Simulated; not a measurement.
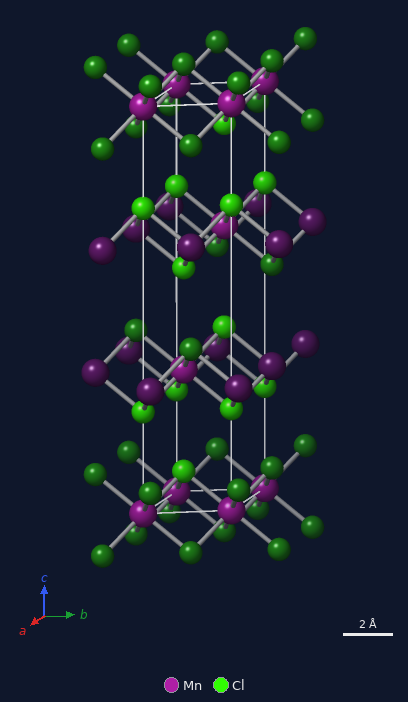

**Figure 1.** The input geometry (ball-and-stick view of the cell 3 times as large as that of the calculation, set on its symmetry axes, seen slightly off an axis; neighbours outside the cell are drawn fainter). An atom can appear more than once, as a periodic image.

# MnCl2: single-point calculation

The run: single-point calculation of MnCl2 (3 atoms in the cell). Method and program: DFT, PBE, PAW with the program's default frozen-core files, scalar-relativistic, spin-polarised.

The structure derives from an entry of the Crystallography Open Database. It belongs to a series of runs on one base structure; here: collinear moments, PAW files.

The program's output:
```
basis.fft_grid_basis auto: the FFT boxes are laid along the combinations [[1, 0, -1], [0, 1, -1], [0, 0, 1]] of the cell's own vectors, 3.686, 3.686 and 6.200 Å long. The dense box has 25×25×45 points. Along the cell's own vectors, as sized, it would have 45×45×45, 3.24 times as many. Of the 12 symmetry operations that the crystal satisfies within crystal.symmetry.tolerance (time reversal apart; of a slab, those that keep its plane) the dense box along the cell's own vectors carries 12, and the one as laid loses 8 of those. basis.fft_grid_basis: typed keeps the cell's own vectors: state it where this run's energies or levels are differenced outside the engine with another run's, or held beside a run that keeps those vectors.
Engine: dft, aarch64-unknown-linux-gnu
Pseudopotentials: kind: paw
Pseudopotential: Mn, paw, valence charge 15, recommended cutoff 420 eV (normal), Mn.paw
Pseudopotential: Cl, paw, valence charge 7, recommended cutoff 420 eV (normal), Cl.paw
Functional definition: PBE
  parameter kappa = 0.804
  parameter beta = 0.06672455060314922
  exchange = pbe_x(kappa = kappa, mu = beta*pi^2/3)
  correlation = pbe_c(beta = beta)
Crystal: 3 atoms, lattice volume = 68.519 Å³
Basis set: ecut = 420 eV, 1333 PW (Γ), FFT grids on a1−a3, a2−a3, a3, exchange–correlation on 50×50×90 points (8 copies of the dense FFT grid, shifted against one another)
Bands: 21, of which v1, the nominal top of the filled ones, is band 15 counted from 1 (14 counted from 0)
Symmetry: 12 space group operations
Space group: R-3m (ITA 166), of the structure as read, at distance tolerance 4.1e-5 Å
Magnetic group: BNS 166.97 (UNI 1327), of the structure as read, at distance tolerance 4.1e-5 Å
k-points: 65 of 512
Non-local potential: Mn, projectors of the file, l = 0: 3, l = 1: 2, l = 2: 3, l = 3: 1
Non-local potential: Cl, projectors of the file, l = 0: 2, l = 1: 2, l = 2: 2
PAW form: soft (Blöchl's): semilocal exchange-correlation on the pseudo side does not see the compensation charge
PAW one-centre angular grid: Mn, 590 points (default); XC on 64 Gauss nodes
PAW one-centre angular grid: Cl, 110 points (default); XC on 64 Gauss nodes
Initial density: superposition of atomic densities (chi_scale 0.1, normalization cell, long waves kept (reshape's long-wave potential 0.22 eV rms))
Starting moments: Σ|m| = 4 μB on 1 of 3 sites
Initial wavefunctions: pseudopotential atomic-orbital guess
Functional: x = pbe(κ = 0.804, μ = 0.2195149727645171), c = pbe(β = 0.06672455060314922)
SCF iter   1: F=—  HF=-6076.778975 eV  |F-HF|=—  |Δ(HF+E_count)|=         —  Δρ=3.91e-1 (↑1.23e-1 ↓3.91e-1)  dr2=2.37e2  dr2_m=1.32e1  M=0.315 μB ∫|m|=0.564 μB  β_m=0.30  ethr=3.10e-3  ⟨swp⟩=5.7  Hψ=12315  notcnv=0
preconditioner: auto → Kerker (q_TF=auto, 2.364 Å⁻¹)  [metal: Δε(μ)=0.008 eV  Ē_g=10.452 eV  σ=0.080 eV  W_gap=0.03  n_scr=16 (ndim 8)  ℏωp=20.6 eV  f_vac=0.043  D(μ)=2.65/eV (n_scr^D=22)]
spin=Collinear: Kerker preconditioning applied to the charge; magnetization (m = ρ↑ − ρ↓) channel mixes plain (no charge-response kernel on spin).
SCF iter   2: F=—  HF=-6064.491115 eV  |F-HF|=—  |Δ(HF+E_count)|=    1.23e1  Δρ=9.33e-2 (↑7.38e-2 ↓9.33e-2)  dr2=1.16e1  dr2_m=3.05e-1  M=4.982 μB ∫|m|=4.982 μB  β_m=0.30  ethr=3.10e-3  ⟨swp⟩=4.6  Hψ=9487  notcnv=0  defer=3
Mixer restart at iter 2: flushing history
preconditioner: auto → none  [insulator: Δε(μ)=0.317 eV  Ē_g=10.996 eV  σ=0.080 eV  W_gap=0.67  n_scr=16 (ndim 8)  ℏωp=20.6 eV  f_vac=0.020  D(μ)=0.22/eV (n_scr^D=0)  ε∞_Penn≈4.5]
spin-set hold released at iteration 2 (the charge has settled, or the pull on large starting moments outlasts its swing): the magnetisation degrees of freedom join the quasi-Newton model from the next iteration; the mixer history was flushed
SCF iter   3: F=—  HF=-6060.792347 eV  |F-HF|=—  |Δ(HF+E_count)|=    3.70e0  Δρ=3.86e-2 (↑3.53e-2 ↓3.86e-2)  dr2=7.29e-1  dr2_m=7.66e-1  M=4.999 μB ∫|m|=4.999 μB  β_m=0.32  ethr=3.10e-3  ⟨swp⟩=3.9  Hψ=7806  notcnv=0  defer=71
SCF iter   4: F=—  HF=-6060.761124 eV  |F-HF|=—  |Δ(HF+E_count)|=   3.12e-2  Δρ=3.26e-2 (↑2.25e-2 ↓3.26e-2)  dr2=1.19e-1  dr2_m=4.35e-1  M=5.000 μB ∫|m|=5.000 μB  β_m=0.51  ethr=2.52e-3  ⟨swp⟩=3.5  Hψ=5364  notcnv=0
SCF iter   5: F=—  HF=-6061.002803 eV  |F-HF|=—  |Δ(HF+E_count)|=   2.42e-1  Δρ=1.03e-2 (↑1.03e-2 ↓7.37e-3)  dr2=1.58e-1  dr2_m=3.77e-2  M=5.000 μB ∫|m|=5.000 μB  β_m=0.50  ethr=4.10e-4  ⟨swp⟩=3.2  Hψ=6467  notcnv=0  defer=1
SCF iter   6: F=—  HF=-6060.996827 eV  |F-HF|=—  |Δ(HF+E_count)|=   5.98e-3  Δρ=1.32e-3 (↑8.15e-4 ↓1.32e-3)  dr2=1.75e-3  dr2_m=4.94e-4  M=5.000 μB ∫|m|=5.000 μB  β_m=0.64  ethr=4.10e-4  ⟨swp⟩=3.2  Hψ=5337  notcnv=0
SCF iter   7: F=—  HF=-6060.996023 eV  |F-HF|=—  |Δ(HF+E_count)|=   8.04e-4  Δρ=5.36e-4 (↑2.83e-4 ↓5.36e-4)  dr2=4.23e-4  dr2_m=1.37e-5  M=5.000 μB ∫|m|=5.000 μB  β_m=0.68  ethr=6.04e-6  ⟨swp⟩=2.0  Hψ=5525  notcnv=0  defer=5
SCF iter   8: F=—  HF=-6060.995936 eV  |F-HF|=—  |Δ(HF+E_count)|=   8.65e-5  Δρ=5.12e-5 (↑5.12e-5 ↓4.98e-5)  dr2=4.35e-6  dr2_m=8.64e-7  M=5.000 μB ∫|m|=5.000 μB  β_m=0.63  ethr=1.46e-6  ⟨swp⟩=1.9  Hψ=3595  notcnv=0  defer=5
SCF iter   9: F=—  HF=-6060.995936 eV  |F-HF|=—  |Δ(HF+E_count)|=   9.34e-8  Δρ=1.70e-5 (↑1.70e-5 ↓1.69e-5)  dr2=5.21e-7  dr2_m=6.67e-8  M=5.000 μB ∫|m|=5.000 μB  β_m=0.72  ethr=1.50e-8  ⟨swp⟩=2.0  Hψ=3944  notcnv=0  defer=5
SCF iter  10: F=-6060.995936 eV  HF=-6060.995936 eV  |F-HF|=5.56e-9  |Δ(HF+E_count)|=   7.95e-8  Δρ=6.78e-6 (↑6.78e-6 ↓2.23e-6)  dr2=1.56e-8  dr2_m=1.18e-8  M=5.000 μB ∫|m|=5.000 μB  ethr=3.45e-10  ⟨swp⟩=6.2  Hψ=13515  notcnv=0
SCF 1 converged in 10 iterations: F = -6060.995936 eV  dr2 = 1.56e-8
  greatest PAW one-centre occupation: 1.004 electrons in one spin orbital (limit 2), on the Mn atom at site 0 (counted from 0), in its partial waves of l = 1
```

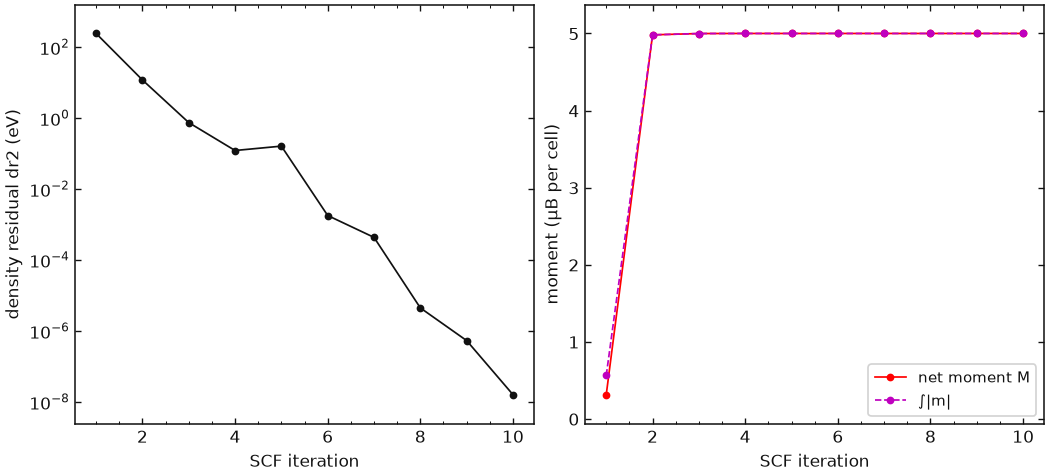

**Figure 2.** Convergence of the self-consistent field: density residual dr2 and magnetic moment against the SCF iteration. The residual falls almost steadily, with no more than small rises. The net moment goes from 0.3 to 5.0 μB per cell.

```
SCF converged after 10 iterations
Magnetization: 5.0000 μB (17.0000 up, 12.0000 down)
Absolute magnetization: 5.0000 μB (∫|ρ↑−ρ↓|, with the PAW one-centre terms)
Spin contamination: 0.0063 ħ² per cell (⟨S²⟩ above its minimum at these occupations)
Per-site moments (μB) at R_I (Å): [(4.411831575931764, 1.0636035558823118), (0.11335119362877791, 1.0636035558823118), (0.11335119362877773, 1.0636035558823123)]
Free energy (F): -6060.995936 eV
Harris-Foulkes:  -6060.995936 eV  (|F-HF|=5.56e-9)
Internal energy: -6060.995931 eV  (E = F + TS)
E sigma→0 (E₀):  -6060.995934 eV
Entropy (-TS):   -0.000005 eV (-0.002 meV/atom)
Fermi energy:    5.681676 eV
--- Per-component energies (eV) ---
  E_band       = -405.853793
  E_kinetic    = 619.233550
  E_local      = -3515.478241  (includes V_loc(G=0)·N_el)
  E_nonlocal   = 311.586180
  E_hartree    = 1433.990016
  E_xc         = -323.806900
  E_vxc        = -383.971728  (∫ρ·V_xc dr)
  E_paw        = -2627.022790  (= ΣΔE_a)
  E_vpaw       = -305.195186  (= ΣTr[D̂ρ^β])
  E_aug_tail   = 0.000169  (compensation charges beyond the density's cutoff)
  E_ewald      = -1959.497915
  E_smearing   = -0.000005  (= −TS)
  E_closure    = -0.000000  (closes the sum)
  Σ components = -6060.995936   (vs F -6060.995936, Δ=0.00e0)
--- Forces (eV/Å), atoms counted from 1 ---
  atom   1  Mn     0.00000000    -0.00000000     0.00000000
  atom   2  Cl     0.00000000     0.00000000     0.53092924
  atom   3  Cl     0.00000000    -0.00000000    -0.53092924
  max |Σ_I F_I| component: 2.22e-16 eV/Å
--- Stress (GPa, compression-positive) ---
       -0.430235       0.000000       0.000000
        0.000000      -0.430235      -0.000000
        0.000000      -0.000000      -1.071788
  P = ⅓ Tr σ = -0.6441 GPa (-6.441 kbar)
--- Band table (eV; the first three rows and the last of 130) ---
  k-point 0 ↑: bands = ["-76.1168", "-44.8721", "-44.8681", "-44.8681", "-10.5496", "-9.7877", "-0.3608", "1.0435", "1.0435", "2.7507", "2.7507", "2.9218", "2.9218", "3.0969", "3.1565", "4.6685", "4.6685", "8.0535", "10.0667", "13.2327", "13.2327"]
  k-point 1 ↑: bands = ["-76.1168", "-44.8720", "-44.8690", "-44.8683", "-10.4684", "-9.7715", "-0.2135", "0.9439", "1.0722", "2.1222", "2.4317", "2.8694", "3.0094", "3.1684", "3.2786", "4.5159", "4.6071", "8.6243", "10.6398", "12.5797", "13.5044"]
  k-point 2 ↑: bands = ["-76.1166", "-44.8717", "-44.8711", "-44.8689", "-10.2564", "-9.7380", "0.1413", "0.7586", "1.1194", "1.1349", "2.1409", "2.4660", "2.8632", "3.2537", "3.3505", "4.3901", "4.5287", "9.6290", "11.2763", "12.4000", "13.9932"]
  k-point 64 ↓: bands = ["-71.2053", "-40.0517", "-40.0517", "-40.0469", "-10.1705", "-9.8937", "0.9982", "1.9782", "2.2111", "2.2111", "2.9275", "2.9275", "6.9328", "6.9328", "7.0554", "7.8742", "7.8742", "10.2846", "10.7162", "14.4268", "14.4268"]
```

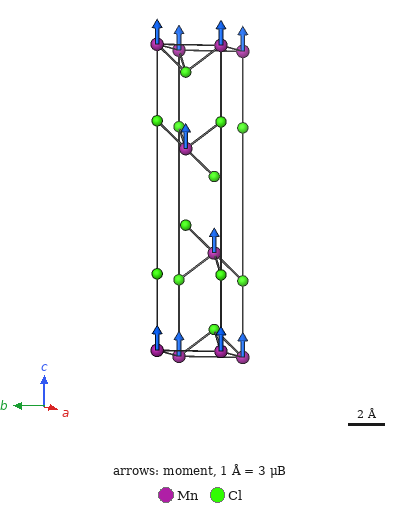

**Figure 3.** Magnetic moments of the sites as blue arrows (ball-and-stick view of the cell 3 times as large as that of the calculation, set on its symmetry axes, seen at an oblique angle); small moments hardly show. The run is collinear, so the axis drawn is arbitrary. Site moments: Mn1 (4.41 μB); Cl2, Cl3 (0.11 μB). They are counted near the atoms and needn't add up to the moment of the cell. Atoms are counted from 1 in the order of the input.

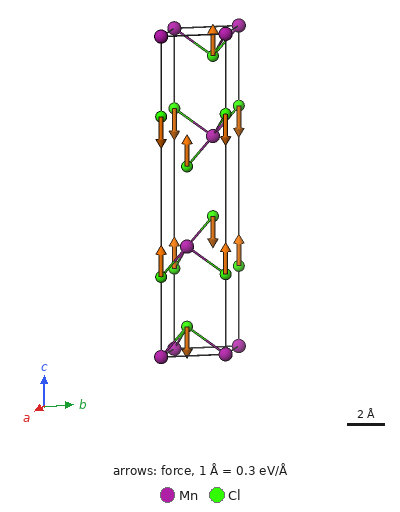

**Figure 4.** Forces on the atoms as orange arrows (ball-and-stick view of the cell 3 times as large as that of the calculation, set on its symmetry axes, seen slightly off an axis). The largest act on Cl2, Cl3 (0.53 eV/Å). Atoms are counted from 1 in the order of the input and aren't labelled in the picture. The geometry is not a stationary point of this energy.

This output came from the following input.

Input file:
```yaml
crystal:
  lattice:
    - [1.843, 1.0640565461, 5.8233333333]
    - [-1.843, 1.0640565461, 5.8233333333]
    - [0.0, -2.1281130922, 5.8233333333]
  atoms:
    - { symbol: Mn, position: [0.0, 0.0, 0.0], spin: 4.0 }
    - { symbol: Cl, position: [0.25, 0.25, 0.25] }
    - { symbol: Cl, position: [0.75, 0.75, 0.75] }
magnetization:
  spin_polarized: true
kpoints:
  mp_grid: { grid: [8, 8, 8] }
scf:
  occupations: { method: fermi_dirac, width: 0.08 }
  lower_state_search: "off"
hamiltonian:
  xc: pbe
  pseudopotentials: { kind: paw }
output:
  forces: true
  stress: true
  eigenvalues: true
```

Command:
```bash
dft run input.yaml --threads 2 --pin off --max-ram 4096MiB --backend cpu --events-out ev --progress --plain --runs-dir out
```

Key numbers:

| quantity | value |
| --- | --- |
| outcome | converged |
| space group (tolerance 0.01 Å) | R-3m (166) |
| electrons treated | 29 |
| free energy | −6060.9959 eV |
| Fermi energy | 5.682 eV |
| net moment of the cell | 5.00 μB |
| integrated absolute moment | 5.00 μB |
| pressure | −0.64 GPa |
| largest force (length of the vector) | 0.531 eV/Å |
| hardware | 2 threads of Arm Neoverse V2, 24 GiB of memory available, shared host |
| wall time | 6.7 s (CPU time 13 s) |
| peak memory | 0.42 GiB |
